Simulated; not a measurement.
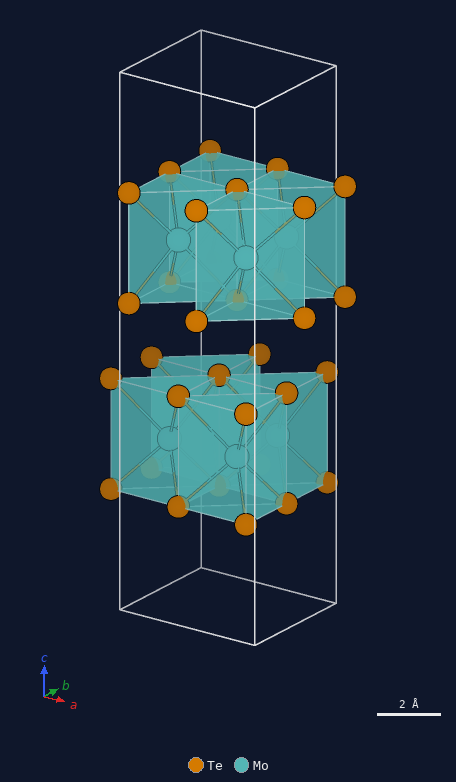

Fig. 1: The structure as given in the input (polyhedral view of the 2 × 2 repeat of the cell, with the vacuum cut short, seen slightly off an axis; polyhedra are completed across the faces of the cell).

## Single-point calculation of MoTe2

System: MoTe2 (P-3m1, 6 atoms in the cell).
Method: DFT, LDA, dispersion d3bjatm, plane waves, PAW, PAW set soft_1, no spin polarisation.

The structure derives from a Materials Project entry. Figures and captions count atoms from 1; the log counts them from 0 in places.

## The input
```yaml
crystal:
  lattice:
    - [3.4699809507, 0.0, 0.0]
    - [-1.7349904753, 3.005091654, 0.0]
    - [0.0, 0.0, 25.1417168822]
  atoms:
    - { symbol: Te, position: [0.3333333333, 0.6666666667, 0.065184089] }
    - { symbol: Te, position: [0.6666666667, 0.3333333333, 0.7919873555] }
    - { symbol: Te, position: [0.6666666667, 0.3333333333, 0.934815911] }
    - { symbol: Te, position: [0.3333333333, 0.6666666667, 0.2080126445] }
    - { symbol: Mo, position: [0.3333333333, 0.6666666667, 0.8632906996] }
    - { symbol: Mo, position: [0.6666666667, 0.3333333333, 0.1367093004] }
basis:
  ecutwfc: 420
kpoints:
  mp_grid: { grid: [9, 9, 2] }
hamiltonian:
  xc: lda
  pseudopotentials: { kind: paw, paw: { folder: soft_1 } }
  dispersion: d3bjatm
scf:
  occupations: { method: gaussian, width: 0.02 }
output:
  forces: true
  eigenvalues: true
  stress: true
```

Machine: 4 threads of Arm Neoverse V2, 24 GiB of memory available, shared host.

Command:
```bash
dft run input.yaml --threads 4 --pin off --max-ram 8192MiB --backend cpu --events-out ev --progress --plain --runs-dir out
```

## Log
```
Warning: [file] the record states the generating functional pbe (its physics header spells it `PBE`), which answers neither for hamiltonian.xc's functional nor for the lda family's — results may be inconsistent (PPs are generated against a specific XC)
Warning: [file] the record states the generating functional pbe (its physics header spells it `PBE`), which answers neither for hamiltonian.xc's functional nor for the lda family's — results may be inconsistent (PPs are generated against a specific XC)
Warning: the engine holds no damping parameters fitted to this dispersion correction and functional, so the run takes those fitted to pbe (hamiltonian.dispersion, under Limitations)
Engine: dft, aarch64-unknown-linux-gnu
Pseudopotentials: kind: paw
Pseudopotential: Te, paw, valence charge 16, recommended cutoff 420 eV (normal), [file]
Pseudopotential: Mo, paw, valence charge 14, recommended cutoff 420 eV (normal), [file]
Functional definition: SPW92
  exchange = slater_x
  correlation = pw_c
Crystal: 6 atoms, lattice volume = 262.168 Å³
Basis set: ecut = 420 eV, 5107 PW (Γ)
Bands: 56, of which v1, the nominal top of the filled ones, is band 46 counted from 1 (45 counted from 0)
Symmetry: 12 space group operations
Space group: P-3m1 (ITA 164), of the structure as read, at distance tolerance 6.4e-5 Å
k-points: 24 of 162
Non-local potential: Te, projectors of the file, l = 0: 2, l = 1: 2, l = 2: 2, l = 3: 1
Non-local potential: Mo, projectors of the file, l = 0: 3, l = 1: 2, l = 2: 2, l = 3: 1
PAW form: soft (Blöchl's): semilocal exchange-correlation on the pseudo side does not see the compensation charge
PAW frozen core: Te, regenerated for the run's functional, and the local potential with it (the file was generated under x = pbe(κ = 0.804, μ = 0.2195149727645171), c = pbe(β = 0.06672455060314922))
PAW frozen core: Mo, regenerated for the run's functional, and the local potential with it (the file was generated under x = pbe(κ = 0.804, μ = 0.2195149727645171), c = pbe(β = 0.06672455060314922))
PAW one-centre angular grid: Te, 590 points (default); XC on 64 Gauss nodes
PAW one-centre angular grid: Mo, 590 points (default); XC on 64 Gauss nodes
Initial density: superposition of atomic densities (neutral atoms: chi_scale 0, normalization atom)
Initial wavefunctions: pseudopotential atomic-orbital guess
Functional: x = slater, c = lda
SCF iter   1: F=—  HF=-37000.706529 eV  |F-HF|=—  |Δ(HF+E_count)|=         —  Δρ=3.72e-2  dr2=4.85e0  ethr=3.10e-3  ⟨swp⟩=11.6  Hψ=6416  notcnv=0
preconditioner: auto → Resta (q_TF=auto, 2.291 Å⁻¹)  ε∞=4.0  [insulator: Δε(μ)=1.085 eV  Ē_g=7.906 eV  σ=0.020 eV  W_gap=1.00  n_scr=60 (ndim 8)  ℏωp=13.8 eV  f_vac=0.440  D(μ)=0.00/eV (n_scr^D=0)  ε∞_Penn≈4.0  vacuum switching on, ρ_ref=4.5e-3 e/Å³]
SCF iter   2: F=—  HF=-36999.628441 eV  |F-HF|=—  |Δ(HF+E_count)|=    1.08e0  Δρ=1.58e-2  dr2=2.56e0  ethr=3.10e-3  ⟨swp⟩=3.0  Hψ=2453  notcnv=0  defer=72
SCF iter   3: F=—  HF=-36999.337911 eV  |F-HF|=—  |Δ(HF+E_count)|=   2.91e-1  Δρ=1.17e-2  dr2=4.48e-1  ethr=2.78e-3  ⟨swp⟩=2.8  Hψ=1794  notcnv=0  defer=24
automatic band count: iteration 3 solves 54 bands in place of 56: the levels show a gap, and the empty bands left out lie too high to hold charge; the band table lists the bands solved (type scf.n_extra_bands for more)
SCF iter   4: F=—  HF=-36999.252309 eV  |F-HF|=—  |Δ(HF+E_count)|=   8.56e-2  Δρ=4.93e-3  dr2=7.81e-2  ethr=4.87e-4  ⟨swp⟩=2.0  Hψ=1841  notcnv=0  defer=70
SCF iter   5: F=—  HF=-36999.231786 eV  |F-HF|=—  |Δ(HF+E_count)|=   2.05e-2  Δρ=1.14e-3  dr2=5.95e-3  ethr=8.49e-5  ⟨swp⟩=2.0  Hψ=1742  notcnv=0  defer=46
automatic band count: iteration 5 solves 53 bands in place of 54: the levels show a gap, and the empty bands left out lie too high to hold charge; the band table lists the bands solved (type scf.n_extra_bands for more)
SCF iter   6: F=—  HF=-36999.230627 eV  |F-HF|=—  |Δ(HF+E_count)|=   1.16e-3  Δρ=3.52e-4  dr2=4.03e-3  ethr=6.47e-6  ⟨swp⟩=2.5  Hψ=1887  notcnv=0  defer=46
SCF iter   7: F=—  HF=-36999.230354 eV  |F-HF|=—  |Δ(HF+E_count)|=   2.73e-4  Δρ=1.03e-4  dr2=7.40e-5  ethr=4.39e-6  ⟨swp⟩=2.0  Hψ=1436  notcnv=0  defer=46
SCF iter   8: F=—  HF=-36999.230410 eV  |F-HF|=—  |Δ(HF+E_count)|=   5.54e-5  Δρ=5.31e-5  dr2=1.72e-5  ethr=8.05e-8  ⟨swp⟩=3.1  Hψ=2159  notcnv=0  defer=46
SCF iter   9: F=—  HF=-36999.230409 eV  |F-HF|=—  |Δ(HF+E_count)|=   9.31e-7  Δρ=8.52e-6  dr2=5.16e-7  ethr=1.87e-8  ⟨swp⟩=2.0  Hψ=1587  notcnv=0  defer=46
SCF iter  10: F=-36999.230409 eV  HF=-36999.230409 eV  |F-HF|=1.12e-8  |Δ(HF+E_count)|=   1.62e-7  Δρ=2.56e-6  dr2=3.20e-8  ethr=1.09e-10  ⟨swp⟩=13.2  Hψ=5895  notcnv=0
SCF 1 converged in 10 iterations: F = -36999.230409 eV  dr2 = 3.20e-8
  greatest PAW one-centre occupation: 0.999 electrons in one spin orbital (limit 2), on the Te atom at site 2 (counted from 0), in its partial waves of l = 2
```

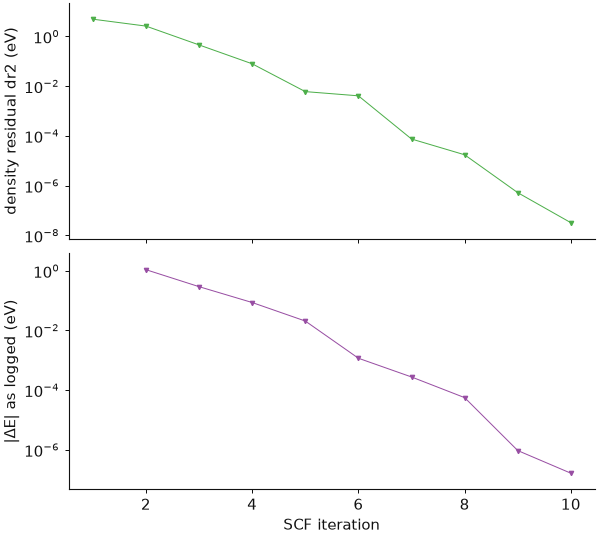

Fig. 2: Convergence of the self-consistent field: density residual dr2 and size of the energy change against the SCF iteration. The residual falls at every step.

```
SCF converged after 10 iterations
Free energy (F): -36999.230409 eV
Harris-Foulkes:  -36999.230409 eV  (|F-HF|=1.12e-8)
Internal energy: -36999.230409 eV  (E = F + TS)
E sigma→0 (E₀):  -36999.230409 eV
Fermi energy:    5.265885 eV
--- Per-component energies (eV) ---
  E_band       = -1843.468178
  E_kinetic    = 1546.236986
  E_local      = -79270.107327  (includes V_loc(G=0)·N_el)
  E_nonlocal   = 598.371872
  E_hartree    = 39030.665511
  E_xc         = -840.736736
  E_vxc        = -852.109028  (∫ρ·V_xc dr)
  E_paw        = -24279.646527  (= ΣΔE_a)
  E_vpaw       = -1927.162510  (= ΣTr[D̂ρ^β])
  E_aug_tail   = 0.000397  (compensation charges beyond the density's cutoff)
  E_ewald      = 26215.102218
  E_disp       = -2.777003  (pairwise vdW)
  E_core_change = 3.660200  (= ΣΔE_core)
  E_smearing   = -0.000000  (= −TS)
  E_closure    = -0.000000  (closes the sum)
  Σ components = -36999.230409   (vs F -36999.230409, Δ=0.00e0)
--- Forces (eV/Å), atoms counted from 1 ---
  atom   1  Te     0.00000000    -0.00000000     0.00731246
  atom   2  Te    -0.00000000     0.00000000     0.15860343
  atom   3  Te    -0.00000000     0.00000000    -0.00731246
  atom   4  Te     0.00000000    -0.00000000    -0.15860343
  atom   5  Mo     0.00000000    -0.00000000     0.04988112
  atom   6  Mo    -0.00000000     0.00000000    -0.04988112
  max |Σ_I F_I| component: 1.39e-17 eV/Å
--- Stress (GPa, compression-positive) ---
       -1.635853       0.000000       0.000000
        0.000000      -1.635853       0.000000
        0.000000       0.000000      -1.218057
  P = ⅓ Tr σ = -1.4966 GPa (-14.966 kbar)
--- Band table (eV; the first three rows and the last of 24) ---
  k-point 0: bands = ["-55.8093", "-55.8093", "-31.7670", "-31.7670", "-31.7665", "-31.7665", "-31.7477", "-31.7477", "-31.7477", "-31.7477", "-31.7017", "-31.7017", "-31.6996", "-31.6996", "-31.6836", "-31.6818", "-31.6777", "-31.6777", "-31.6776", "-31.6776", "-31.6573", "-31.6572", "-30.0604", "-30.0604", "-29.8618", "-29.8618", "-29.8618", "-29.8618", "-8.4041", "-8.1969", "-7.4446", "-7.1526", "-0.9634", "-0.2138", "2.1235", "2.9826", "2.9826", "2.9915", "2.9915", "3.3866", "3.8009", "3.8009", "3.8215", "3.8215", "3.9161", "4.7777", "7.8937", "7.8937", "7.9956", "7.9956", "8.2107", "8.2107", "8.3415"]
  k-point 1: bands = ["-55.8093", "-55.8093", "-31.7670", "-31.7670", "-31.7665", "-31.7665", "-31.7477", "-31.7477", "-31.7477", "-31.7477", "-31.7016", "-31.7016", "-31.6996", "-31.6996", "-31.6836", "-31.6817", "-31.6777", "-31.6777", "-31.6776", "-31.6776", "-31.6573", "-31.6572", "-30.0604", "-30.0604", "-29.8618", "-29.8618", "-29.8618", "-29.8618", "-8.4041", "-8.1969", "-7.4446", "-7.1526", "-0.9634", "-0.2138", "2.1235", "2.9826", "2.9826", "2.9915", "2.9915", "3.3865", "3.8009", "3.8009", "3.8215", "3.8215", "3.9161", "4.7777", "7.8937", "7.8937", "7.9956", "7.9956", "8.2107", "8.2107", "8.3415"]
  k-point 2: bands = ["-55.8080", "-55.8080", "-31.7662", "-31.7657", "-31.7638", "-31.7634", "-31.7496", "-31.7496", "-31.7448", "-31.7448", "-31.7033", "-31.7025", "-31.7014", "-31.7004", "-31.6824", "-31.6818", "-31.6803", "-31.6795", "-31.6783", "-31.6781", "-31.6558", "-31.6557", "-30.0502", "-30.0502", "-29.8815", "-29.8815", "-29.8654", "-29.8654", "-8.2222", "-8.0160", "-7.3131", "-7.0314", "-0.7684", "-0.0230", "1.9811", "2.5902", "2.6135", "2.9123", "3.1312", "3.1467", "3.5667", "3.5949", "3.7384", "3.9610", "3.9959", "4.7037", "7.2912", "7.3274", "7.3683", "7.4282", "7.7416", "7.9618", "8.0678"]
  k-point 23: bands = ["-55.7964", "-55.7964", "-31.7747", "-31.7747", "-31.7490", "-31.7480", "-31.7352", "-31.7352", "-31.7332", "-31.7329", "-31.7199", "-31.7182", "-31.7072", "-31.7072", "-31.6878", "-31.6870", "-31.6850", "-31.6850", "-31.6726", "-31.6726", "-31.6438", "-31.6438", "-29.9981", "-29.9981", "-29.9645", "-29.9645", "-29.9470", "-29.9469", "-5.7754", "-5.7754", "-5.6035", "-5.6035", "-0.1763", "-0.0247", "0.0566", "0.0566", "0.5786", "0.7695", "1.3214", "1.3214", "1.8637", "1.8637", "2.8760", "2.8760", "4.5359", "4.6921", "5.8698", "5.8698", "6.1927", "6.7713", "7.3173", "7.3173", "8.8246"]
```

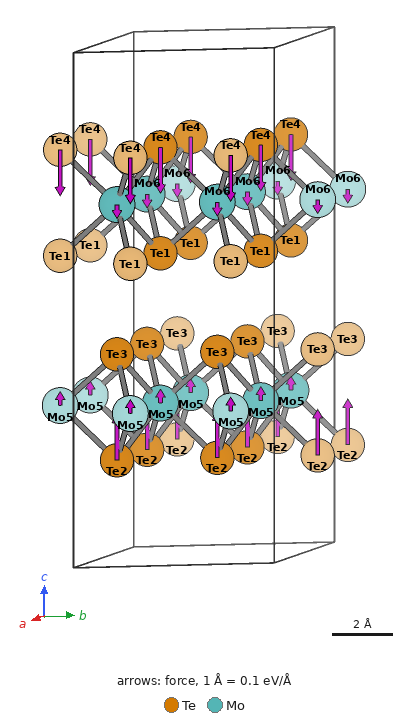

Fig. 3: Forces on the atoms as pink arrows (ball-and-stick view of the 2 × 2 repeat of the cell, with the vacuum cut short, seen slightly off an axis; neighbours outside the cell are drawn fainter; atoms are numbered from 1 in the order of the input); the smallest are left out. The largest act on Te2, Te4 (0.16 eV/Å); Mo5, Mo6 (0.05 eV/Å). The geometry is not a stationary point of this energy.

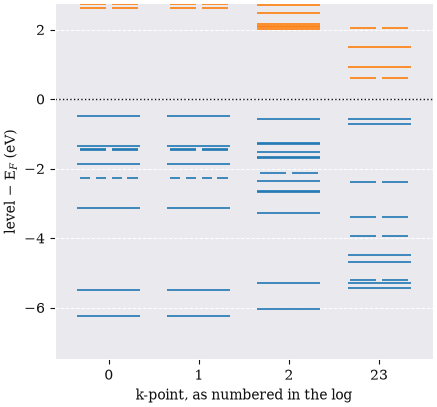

Fig. 4: Kohn–Sham levels near the Fermi level (dotted) at the few k-points that the log prints; levels within 0.02 eV of each other stand side by side. Among these points the highest filled and lowest empty levels are 1.09 eV apart; the gap on the full mesh, 0.98 eV, has an edge at a point that isn't printed.

## Summary

- outcome: converged
- space group (tolerance 0.01 Å): P-3m1 (164)
- electrons treated: 92
- free energy: −36999.2304 eV
- Fermi energy: 5.266 eV
- gap on the k-point mesh: 0.98 eV
- pressure: −1.50 GPa
- largest force (length of the vector): 0.159 eV/Å
- wall time: 4.4 s (CPU time 17 s)
- peak memory: 0.77 GiB

## Remarks

Settings chosen away from the usual ones: hamiltonian.dispersion set to d3bjatm. Notes on the run: the PAW datasets were made with another functional; the dispersion correction has no parameters fitted for this combination and takes those fitted for PBE.
